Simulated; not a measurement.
**Charge state −1 of Lu_Ga in GaN (F-43m)**

Wanted: the geometry of Lu_Ga at charge −1 in GaN (F-43m), and the states that it brings. We take a cell of 54 host atoms with 1 Ga taken out and 1 Lu put in.

Calculated with an electronic-structure code; plane-wave PAW DFT, r2SCAN; relaxation and single points of a defect supercell at fixed charge in a uniform background.

## Step 1: Starting point

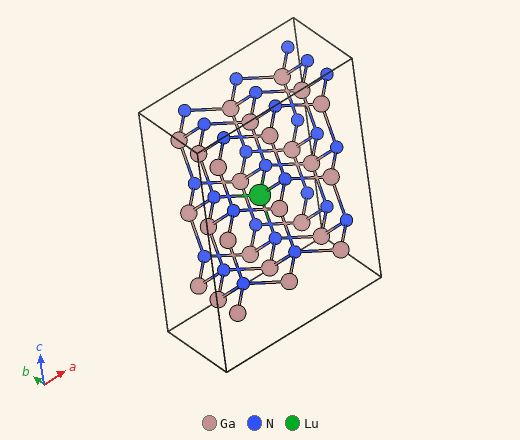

Start, viewed slightly off an axis; gallium pink, nitrogen blue, lutetium green.

The cell holds 54 atoms: 26 Ga, 27 N and 1 Lu. Cell: a = 9.542 Å, b = 9.542 Å, c = 9.542 Å, α = 60.0°, β = 60.0°, γ = 60.0°. It derives from GaN (space group F-43m). Nearest the centre at fractional (0.333, 0.667, 0.667): Lu35 at 0.00 Å, N30 at 1.95 Å, N18 at 1.95 Å, N34 at 1.95 Å, N36 at 1.95 Å, Ga33 at 3.18 Å, Ga17 at 3.18 Å, Ga29 at 3.18 Å. The cell carries charge −1.

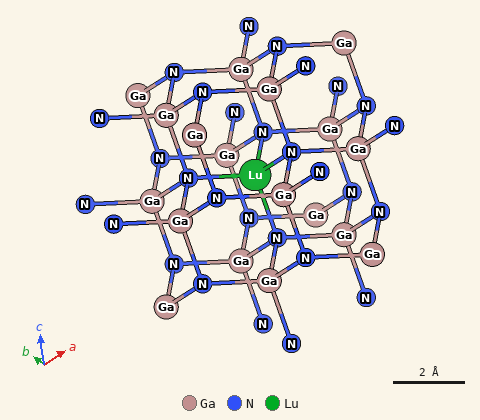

The atoms within 5 Å of the centre.

Coordinates:

```xyz
54
Lattice="0.0000 6.7473 6.7473 6.7473 0.0000 6.7473 6.7473 6.7473 0.0000" Properties=species:S:1:pos:R:3 pbc="T T T"
Ga    0.0000    0.0000    0.0000
N     1.1245    1.1245    1.1245
Ga    2.2491    2.2491    0.0000
N     3.3736    3.3736    1.1245
Ga    4.4982    4.4982    0.0000
N     5.6227    5.6227    1.1245
Ga    2.2491    0.0000    2.2491
N     3.3736    1.1245    3.3736
Ga    4.4982    2.2491    2.2491
N     5.6227    3.3736    3.3736
Ga    6.7473    4.4982    2.2491
N     7.8718    5.6227    3.3736
Ga    4.4982    0.0000    4.4982
N     5.6227    1.1245    5.6227
Ga    6.7473    2.2491    4.4982
N     7.8718    3.3736    5.6227
Ga    8.9964    4.4982    4.4982
N    10.1209    5.6227    5.6227
Ga    0.0000    2.2491    2.2491
N     1.1245    3.3736    3.3736
Ga    2.2491    4.4982    2.2491
N     3.3736    5.6227    3.3736
Ga    4.4982    6.7473    2.2491
N     5.6227    7.8718    3.3736
Ga    2.2491    2.2491    4.4982
N     3.3736    3.3736    5.6227
Ga    4.4982    4.4982    4.4982
N     5.6227    5.6227    5.6227
Ga    6.7473    6.7473    4.4982
N     7.8718    7.8718    5.6227
Ga    4.4982    2.2491    6.7473
N     5.6227    3.3736    7.8718
Ga    6.7473    4.4982    6.7473
N     7.8718    5.6227    7.8718
Lu    8.9964    6.7473    6.7473
N    10.1209    7.8718    7.8718
Ga    0.0000    4.4982    4.4982
N     1.1245    5.6227    5.6227
Ga    2.2491    6.7473    4.4982
N     3.3736    7.8718    5.6227
Ga    4.4982    8.9964    4.4982
N     5.6227   10.1209    5.6227
Ga    2.2491    4.4982    6.7473
N     3.3736    5.6227    7.8718
Ga    4.4982    6.7473    6.7473
N     5.6227    7.8718    7.8718
Ga    6.7473    8.9964    6.7473
N     7.8718   10.1209    7.8718
Ga    4.4982    4.4982    8.9964
N     5.6227    5.6227   10.1209
Ga    6.7473    6.7473    8.9964
N     7.8718    7.8718   10.1209
Ga    8.9964    8.9964    8.9964
N    10.1209   10.1209   10.1209
```

Screening for the image-charge correction: ε∞ = 6.00, ε0 = 10.56, computed on the host (DFPT, PBEsol, on the r2SCAN cell), and a cell off the functional's own equilibrium shifts the ionic part.

The cell's shortest repeat is 9.5 Å.

The run is spin-polarised, with the moment locked to 1 μB.

## Step 2: Relaxation, r2SCAN

Each atom starts 0.05 Å or so off its site in a random direction: a symmetric start keeps its symmetry, and would miss off-centre moves and Jahn–Teller distortions. Forces are taken on a 2×2×2 shifted mesh. The cell holds 1 electron more than the neutral one, with a uniform background that keeps it neutral on the whole. The electron count is odd, so at least one spin is unpaired; this run locks the moment at 1 μB.

qm1_M1.relax/input.yaml

```yaml
crystal:
  lattice:
    - [0.0, 6.74729083, 6.74729083]
    - [6.74729083, 0.0, 6.74729083]
    - [6.74729083, 6.74729083, 0.0]
  atoms:
    - { symbol: Ga, position: [0.0, 0.0, 0.0] }
    - { symbol: "N", position: [0.08333333, 0.08333333, 0.08333333] }
    - { symbol: Ga, position: [0.0, 0.0, 0.33333333] }
    - { symbol: "N", position: [0.08333333, 0.08333333, 0.41666667] }
    - { symbol: Ga, position: [0.0, 0.0, 0.66666667] }
    - { symbol: "N", position: [0.08333333, 0.08333333, 0.75] }
    - { symbol: Ga, position: [0.0, 0.33333333, 0.0] }
    - { symbol: "N", position: [0.08333333, 0.41666667, 0.08333333] }
    - { symbol: Ga, position: [0.0, 0.33333333, 0.33333333] }
    - { symbol: "N", position: [0.08333333, 0.41666667, 0.41666667] }
    - { symbol: Ga, position: [0.0, 0.33333333, 0.66666667] }
    - { symbol: "N", position: [0.08333333, 0.41666667, 0.75] }
    - { symbol: Ga, position: [0.0, 0.66666667, 0.0] }
    - { symbol: "N", position: [0.08333333, 0.75, 0.08333333] }
    - { symbol: Ga, position: [0.0, 0.66666667, 0.33333333] }
    - { symbol: "N", position: [0.08333333, 0.75, 0.41666667] }
    - { symbol: Ga, position: [0.0, 0.66666667, 0.66666667] }
    - { symbol: "N", position: [0.08333333, 0.75, 0.75] }
    - { symbol: Ga, position: [0.33333333, 0.0, 0.0] }
    - { symbol: "N", position: [0.41666667, 0.08333333, 0.08333333] }
    - { symbol: Ga, position: [0.33333333, 0.0, 0.33333333] }
    - { symbol: "N", position: [0.41666667, 0.08333333, 0.41666667] }
    - { symbol: Ga, position: [0.33333333, 0.0, 0.66666667] }
    - { symbol: "N", position: [0.41666667, 0.08333333, 0.75] }
    - { symbol: Ga, position: [0.33333333, 0.33333333, 0.0] }
    - { symbol: "N", position: [0.41666667, 0.41666667, 0.08333333] }
    - { symbol: Ga, position: [0.33333333, 0.33333333, 0.33333333] }
    - { symbol: "N", position: [0.41666667, 0.41666667, 0.41666667] }
    - { symbol: Ga, position: [0.33333333, 0.33333333, 0.66666667] }
    - { symbol: "N", position: [0.41666667, 0.41666667, 0.75] }
    - { symbol: Ga, position: [0.33333333, 0.66666667, 0.0] }
    - { symbol: "N", position: [0.41666667, 0.75, 0.08333333] }
    - { symbol: Ga, position: [0.33333333, 0.66666667, 0.33333333] }
    - { symbol: "N", position: [0.41666667, 0.75, 0.41666667] }
    - { symbol: Lu, position: [0.33333333, 0.66666667, 0.66666667] }
    - { symbol: "N", position: [0.41666667, 0.75, 0.75] }
    - { symbol: Ga, position: [0.66666667, 0.0, 0.0] }
    - { symbol: "N", position: [0.75, 0.08333333, 0.08333333] }
    - { symbol: Ga, position: [0.66666667, 0.0, 0.33333333] }
    - { symbol: "N", position: [0.75, 0.08333333, 0.41666667] }
    - { symbol: Ga, position: [0.66666667, 0.0, 0.66666667] }
    - { symbol: "N", position: [0.75, 0.08333333, 0.75] }
    - { symbol: Ga, position: [0.66666667, 0.33333333, 0.0] }
    - { symbol: "N", position: [0.75, 0.41666667, 0.08333333] }
    - { symbol: Ga, position: [0.66666667, 0.33333333, 0.33333333] }
    - { symbol: "N", position: [0.75, 0.41666667, 0.41666667] }
    - { symbol: Ga, position: [0.66666667, 0.33333333, 0.66666667] }
    - { symbol: "N", position: [0.75, 0.41666667, 0.75] }
    - { symbol: Ga, position: [0.66666667, 0.66666667, 0.0] }
    - { symbol: "N", position: [0.75, 0.75, 0.08333333] }
    - { symbol: Ga, position: [0.66666667, 0.66666667, 0.33333333] }
    - { symbol: "N", position: [0.75, 0.75, 0.41666667] }
    - { symbol: Ga, position: [0.66666667, 0.66666667, 0.66666667] }
    - { symbol: "N", position: [0.75, 0.75, 0.75] }
  host:
    repeats: [3, 3, 3]
    atoms:
      - { symbol: Ga, position: [0.0, 0.0, 0.0] }
      - { symbol: "N", position: [0.25, 0.25, 0.25] }
total_charge: -1
basis:
  ecutwfc: 500
  xc_grid: 2
hamiltonian:
  xc: r2scan
  pseudopotentials: { kind: paw, paw: { folder: soft_1 } }
kpoints:
  mp_grid: { grid: [2, 2, 2], shift: [0.5, 0.5, 0.5] }
magnetization:
  spin_polarized: true
  initial_magnetization: 1
  spin_locking: { lock_magnetization: hard }
scf:
  occupations: { method: fixed }
  max_iter: 100
output:
  forces: true
  charged_corrections:
    epsilon: 6.0
    static_epsilon: 10.56
    defect_position: [0.333333, 0.666667, 0.666667]
relax:
  f_tol: 0.02
  max_steps: 80
  random_displacement: { amplitude: 0.05, seed: 28 }
checkpoint:
  write: "../qm1_M1.relax.run"
  compress: false
  write_wavefunctions: true
  write_every: 100000
```

Run with:

```
$ dft run input.yaml --threads 8 --pin off --max-ram 15073MiB --backend cpu --events-out ev --progress --plain --runs-dir out
```

Numbers of over 12 decimals in the logs are rounded to 6 here.

Output:

```text
[... repeated set-up lines and file paths are left out, and long positions are rounded to six places ...]
Warning: This run holds its total moment fixed (magnetization.spin_locking.lock_magnetization: hard) and mixes its density by anderson or broyden (scf.mixing.algorithm, typed or taken by auto). [...]
Engine: dft, x86_64-unknown-linux-gnu
Pseudopotentials: kind: paw
Pseudopotential: Ga, paw, valence charge 13, recommended cutoff 500 eV (meta_gga), soft_1/Ga.paw
Pseudopotential: N, paw, valence charge 5, recommended cutoff 500 eV (meta_gga), soft_1/N.paw
Pseudopotential: Lu, paw, valence charge 25, recommended cutoff 500 eV (meta_gga), soft_1/Lu.paw
Functional definition: r2SCAN
  parameter k0 = 0.174
  parameter k1 = 0.065
  parameter a1 = 4.9479
  exchange = r2scan_x(k0 = k0, k1 = k1, a1 = a1)
  correlation = r2scan_c
Crystal: 54 atoms, lattice volume = 614.353 Å³
Basis set: ecut = 500 eV, 15593 PW (Γ), exchange–correlation on 144×144×144 points (8 copies of the dense FFT grid, shifted against one another)
Bands: 304, of which v1, the nominal top of the filled ones, is band 250 counted from 1 (249 counted from 0)
Symmetry: 1 space group operations
k-points: 4 of 8 (time reversal used)
Non-local potential: Ga, projectors of the file, l = 0: 2, l = 1: 2, l = 2: 3, l = 3: 1
Non-local potential: N, projectors of the file, l = 0: 2, l = 1: 2, l = 2: 1
Non-local potential: Lu, projectors of the file, l = 0: 3, l = 1: 2, l = 2: 2, l = 3: 3
PAW form: soft (Blöchl's): semilocal exchange-correlation on the pseudo side does not see the compensation charge
PAW frozen core: Ga, regenerated for the run's functional (the file was generated under x = pbe(κ = 0.804, μ = 0.219515), c = pbe(β = 0.066725))
PAW frozen core: N, regenerated for the run's functional (the file was generated under x = pbe(κ = 0.804, μ = 0.219515), c = pbe(β = 0.066725))
PAW frozen core: Lu, regenerated for the run's functional (the file was generated under x = pbe(κ = 0.804, μ = 0.219515), c = pbe(β = 0.066725))
PAW one-centre angular grid: Ga, 590 points (default); XC on 160 Gauss nodes
PAW one-centre angular grid: N, 302 points (default); XC on 160 Gauss nodes
PAW one-centre angular grid: Lu, 974 points (default); XC on 160 Gauss nodes
Initial density: superposition of atomic densities (chi_scale 0.1, normalization cell, long waves kept (reshape's long-wave potential 0.21 eV rms))
Starting moments: Σ|m| = 1 μB on 54 of 54 sites
Initial wavefunctions: pseudopotential atomic-orbital guess
Functional: x = r2scan, c = r2scan; τ floored in thin density (d = 2e-4 eV/Å³)
SCF iter   1: F=—  HF=-123719.008843 eV  |F-HF|=—  |Δ(HF+E_count)|=         —  Δρ=5.70e-2 (↑5.54e-2 ↓5.70e-2)  dr2=8.92e1  dr2_τ=2.18e0  dr2_m=3.81e-2  M=1.000 μB ∫|m|=1.011 μB  β_m=1.20  ethr=3.10e-3  ⟨swp⟩=5.0  Hψ=8526  notcnv=0  defer=384
preconditioner: auto → Resta (q_TF=auto, 2.635 Å⁻¹)  ε∞=4.7  [insulator: Δε(μ)=0.002 eV  Ē_g=17.194 eV  n_scr=180 (ndim 8)  ℏωp=33.2 eV  f_vac=0.000  ε∞_Penn≈4.7]
spin=Collinear: Resta preconditioning applied to the charge; magnetization (m = ρ↑ − ρ↓) channel mixes plain (no charge-response kernel on spin).
SCF iter   2: F=—  HF=-123705.016741 eV  |F-HF|=—  |Δ(HF+E_count)|=    1.40e1  Δρ=3.59e-2 (↑3.59e-2 ↓3.59e-2)  dr2=3.24e1  dr2_τ=1.05e-1  dr2_m=1.70e-2  M=1.000 μB ∫|m|=1.057 μB  β_m=1.20  ethr=3.10e-3  ⟨swp⟩=4.0  Hψ=4815  notcnv=0  defer=390  κ⁻¹=1.0e0(r=1)
SCF iter   3: F=—  HF=-123700.978975 eV  |F-HF|=—  |Δ(HF+E_count)|=    4.04e0  Δρ=1.64e-2 (↑1.64e-2 ↓1.63e-2)  dr2=4.48e0  dr2_τ=3.24e-2  dr2_m=3.07e-2  M=1.000 μB ∫|m|=1.179 μB  β_m=1.20  ethr=3.10e-3  ⟨swp⟩=4.4  Hψ=5840  notcnv=0  defer=401  κ⁻¹=7.7e-2(r=2)
SCF iter   4: F=—  HF=-123700.847750 eV  |F-HF|=—  |Δ(HF+E_count)|=   1.31e-1  Δρ=9.84e-3 (↑9.84e-3 ↓9.40e-3)  dr2=1.32e0  dr2_τ=1.33e-2  dr2_m=4.80e-3  M=1.000 μB ∫|m|=1.102 μB  β_m=1.20  ethr=8.98e-4  ⟨swp⟩=4.0  Hψ=4657  notcnv=0  defer=417  κ⁻¹=1.2e-2(r=3)
SCF iter   5: F=—  HF=-123700.884499 eV  |F-HF|=—  |Δ(HF+E_count)|=   3.67e-2  Δρ=4.05e-3 (↑3.04e-3 ↓4.05e-3)  dr2=2.47e-1  dr2_τ=3.14e-3  dr2_m=5.25e-3  M=1.000 μB ∫|m|=1.074 μB  β_m=1.20  ethr=2.64e-4  ⟨swp⟩=4.5  Hψ=4588  notcnv=0  defer=420  κ⁻¹=3.4e-3(r=4)
SCF iter   6: F=—  HF=-123700.916891 eV  |F-HF|=—  |Δ(HF+E_count)|=   3.24e-2  Δρ=2.22e-3 (↑2.14e-3 ↓2.22e-3)  dr2=1.15e-1  dr2_τ=8.21e-4  dr2_m=2.63e-4  M=1.000 μB ∫|m|=1.078 μB  β_m=1.20  ethr=4.95e-5  ⟨swp⟩=3.5  Hψ=4465  notcnv=0  defer=420  κ⁻¹=6.5e-4(r=5)
SCF iter   7: F=—  HF=-123700.941407 eV  |F-HF|=—  |Δ(HF+E_count)|=   2.45e-2  Δρ=1.31e-3 (↑1.31e-3 ↓1.31e-3)  dr2=2.92e-2  dr2_τ=2.03e-4  dr2_m=1.56e-4  M=1.000 μB ∫|m|=1.090 μB  β_m=1.20  ethr=2.30e-5  ⟨swp⟩=4.1  Hψ=4083  notcnv=0  defer=420  κ⁻¹=1.5e-4(r=6)
SCF iter   8: F=—  HF=-123700.939979 eV  |F-HF|=—  |Δ(HF+E_count)|=   1.43e-3  Δρ=5.16e-4 (↑5.12e-4 ↓5.16e-4)  dr2=3.37e-3  dr2_τ=3.26e-5  dr2_m=8.59e-5  M=1.000 μB ∫|m|=1.087 μB  β_m=1.20  ethr=5.86e-6  ⟨swp⟩=3.9  Hψ=6148  notcnv=0  defer=420  κ⁻¹=7.7e-5(r=7)
SCF iter   9: F=—  HF=-123700.941217 eV  |F-HF|=—  |Δ(HF+E_count)|=   1.24e-3  Δρ=3.01e-4 (↑3.01e-4 ↓3.01e-4)  dr2=1.19e-3  dr2_τ=9.14e-6  dr2_m=2.11e-6  M=1.000 μB ∫|m|=1.083 μB  β_m=1.20  ethr=6.75e-7  ⟨swp⟩=3.2  Hψ=4874  notcnv=0  defer=420  κ⁻¹=6.5e-6(r=8)
[...]
relax step   5: F+E_penalty+E_count = -123703.86121801 eV  Δ(F+E_penalty+E_count) = -3.298e-4 eV  max|allowed force component| = 2.425e-2 eV/Å  Δτ_max = 0.0039 Å  (8 SCF iters, accepted)
[...]
relax step   6: F+E_penalty+E_count = -123703.86144688 eV  Δ(F+E_penalty+E_count) = -2.289e-4 eV  max|allowed force component| = 1.805e-2 eV/Å  Δτ_max = 0.0032 Å  (8 SCF iters, accepted)
NSCF: frozen V_eff on 4 k-points
the band table was solved once a step of the walk had ended and its energy, with any forces and stress, was formed, with the checks that follow a solve (9309 applications of the Hamiltonian). They found nothing against the state; [...]
iter 1 solved again at ethr=1.76e-12 eV; its pass at ethr=3.10e-3 eV (dr2=8.80e-9 eV) is discarded
SCF iter   1: F=—  HF=-123703.861447 eV  |F-HF|=—  |Δ(HF+E_count)|=         —  Δρ=7.94e-7 (↑7.94e-7 ↓7.55e-7)  dr2=8.77e-9  dr2_τ=6.84e-11  dr2_m=2.91e-11  M=1.000 μB ∫|m|=1.083 μB  β_m=1.20  ethr=1.76e-12  ⟨swp⟩=2.0  Hψ=8748  notcnv=0
SCF iter   2: F=-123703.861447 eV  HF=-123703.861447 eV  |F-HF|=8.27e-9  |Δ(HF+E_count)|=   8.15e-9  Δρ=5.96e-7 (↑5.89e-7 ↓5.96e-7)  dr2=5.25e-9  dr2_τ=3.66e-11  dr2_m=1.26e-12  M=1.000 μB ∫|m|=1.083 μB  ethr=1.76e-12  ⟨swp⟩=3.5  Hψ=6460  notcnv=0
SCF 7 converged in 2 iterations: F = -123703.861447 eV  dr2 = 5.25e-9
NSCF: frozen V_eff on 4 k-points
the band table was solved once a step of the walk had ended and its energy, with any forces and stress, was formed, with the checks that follow a solve (7515 applications of the Hamiltonian). They found nothing against the state; [...]
SCF converged after 2 iterations
Stability not checked: this state was not tested for a lower state beside it, because the mixer in use, unlike msr1, does not test its closes by its own steps (another_mixer; see scf.mixing.algorithm and scf.lower_state_search)
Magnetization: 1.0000 μB (250.0000 up, 249.0000 down)
Absolute magnetization: 1.0390 μB (∫|ρ↑−ρ↓|, with the PAW one-centre terms)
Spin contamination: 0.0003 ħ² per cell (⟨S²⟩ above its minimum at these occupations)
Per-site moments (μB) at R_I (Å): [(0.00308641, 0.803535), (0.022253, 0.803297), (0.00331382, 0.803553), [... 51 left out ...]
Free energy (F): -123703.861447 eV
Harris-Foulkes:  -123703.861447 eV  (|F-HF|=8.27e-9)
Internal energy: -123703.861447 eV  (E = F + TS)
E sigma→0 (E₀):  -123703.861447 eV
Fermi energy:    13.173359 (↑ 13.641754, ↓ 9.725905) eV
--- Per-component energies (eV) ---
  E_band       = -247.630289
  E_kinetic    = 6844.221269
  E_local      = -43727.992938  (includes V_loc(G=0)·N_el)
  E_nonlocal   = -670.134004
  E_hartree    = 26304.634969
  E_xc         = -3298.655213
  E_vxc        = -4041.774657  (∫ρ·V_xc dr)
  E_paw        = -63231.237539  (= ΣΔE_a)
  E_vpaw       = -11482.748025  (= ΣTr[D̂ρ^β])
  E_aug_tail   = 0.000462  (compensation charges beyond the density's cutoff)
  E_vtau       = 221.527646  (kinetic-family band-sum trace: ∫τ·v_τ [+ j·A + Jᵃ·Aᵃ] dr)
  E_ewald      = -45907.593607
  E_core_change = -17.104844  (= ΣΔE_core)
  E_smearing   = -0.000000  (= −TS)
  E_closure    = -0.000000  (closes the sum)
  E_deformation_potential = -18.555716  (in the stress; not in F)
  Σ components = -123703.861447   (vs F -123703.861447, Δ=0.00e0)
--- Forces (eV/Å), atoms counted from 1 ---
  atom   1  Ga    -0.00043426     0.00230460     0.00292581
  atom   2  N     -0.00013522    -0.00014534    -0.00030605
  [... 14 atoms left out ...]
  atom  17  Ga     0.00056896    -0.00050532    -0.00124528
  atom  18  N      0.00073286     0.00100469     0.00139205
  [... 6 atoms left out ...]
  atom  25  Ga     0.00313576    -0.00309873    -0.00073540
  [... 3 atoms left out ...]
  atom  29  Ga    -0.00055351     0.00039078    -0.00105603
  atom  30  N      0.00322837     0.00251383     0.00073720
  [... 2 atoms left out ...]
  atom  33  Ga    -0.00097475    -0.00052719     0.00142278
  atom  34  N      0.00524823     0.00229515     0.00355097
  atom  35  Lu    -0.01690205    -0.01381899    -0.01807481
  atom  36  N     -0.00001300     0.00096380     0.00427421
  [... 10 atoms left out ...]
  atom  47  Ga    -0.00112011    -0.00196179     0.00247608
  [... 7 atoms left out ...]
  max |Σ_I F_I| component: 3.13e-3 eV/Å
--- Charged-cell corrections in eV (Makov–Payne, q = -1.000 e, ε = 10.560) ---
  F (periodic)     = -123703.861447  (uncorrected; the corrections below are reported, never added to it)
  E_corr1          = +0.231646  (monopole, q²α_M/2εL)
  F Makov-Payne    = -123703.629801  (F + E_corr1; no measured alignment; for a localised charge, not one spread in a band: unchecked)
  no potential alignment in this run, which stands beside a crystal: run the host's input off dft write-host-input, and read the two finished runs by dft place-levels (neither reads a slab, a wire or a sheet, whose cell leaves a vacuum)
--- Band table (eV; the first three rows and the last of 8) ---
  k-point 0 ↑: bands = ["-45.1646", "-15.5413", "-15.5403", "-15.5402", [... 296 left out ...] "19.0577", "19.0986", "19.4071", "20.3038"]
  k-point 1 ↑: bands = ["-45.1646", "-15.5413", "-15.5403", "-15.5402", [... 296 left out ...] "18.8501", "18.9270", "19.4893", "19.6819"]
  [... further k-points left out ...]
--- Relaxed structure (6 steps of the walk, 6 accepted, 0 SCFs on fresh bases) ---
  F+E_penalty+E_count = -123703.86144688 eV   max|allowed force component| = 1.805e-2 eV/Å
  atoms:
    - { symbol: Ga, position: [0.000139, -0.000318, -3.796577827116502e-5] }
    - { symbol: N, position: [0.083916, 0.082808, 0.083082] }
    [... 14 atoms left out ...]
    - { symbol: Ga, position: [-0.003380, 0.666643, 0.666916] }
    - { symbol: N, position: [0.062190, 0.756810, 0.757085] }
    [... 6 atoms left out ...]
    - { symbol: Ga, position: [0.333889, 0.329303, 0.002887] }
    [... 3 atoms left out ...]
    - { symbol: Ga, position: [0.333881, 0.329382, 0.666912] }
    - { symbol: N, position: [0.424047, 0.394978, 0.757054] }
    [... 2 atoms left out ...]
    - { symbol: Ga, position: [0.333871, 0.666632, 0.329644] }
    - { symbol: N, position: [0.424057, 0.756786, 0.395186] }
    - { symbol: Lu, position: [0.333424, 0.666224, 0.666421] }
    - { symbol: N, position: [0.423841, 0.756609, 0.756928] }
    [... 10 atoms left out ...]
    - { symbol: Ga, position: [0.669867, 0.329311, 0.666908] }
    [... 7 atoms left out ...]
```

It took 3.8 min on 8 threads of INTEL XEON PLATINUM 8581C at 2.10GHz (Emerald Rapids), shared host; peak memory 10 GiB; 27 min of CPU time.

(Part 1 of 2 ends here.)

[Logs are printed without paths, hosts, clocks, repeated set-up lines and the standing remarks that a program may print on its own settings, such as how far it seeks lower states.]

[Hosts, paths, dates, database ids (printed as entryN), source tags and the programs' standing remarks are cut or masked in the printed files.]

[A defect's name tells the site on which it was built; relaxed atoms can leave that site.]

[For some hosts the program warned that the k-mesh of the response run may be too coarse for force constants and the static dielectric constant; such warnings are not shown here.]
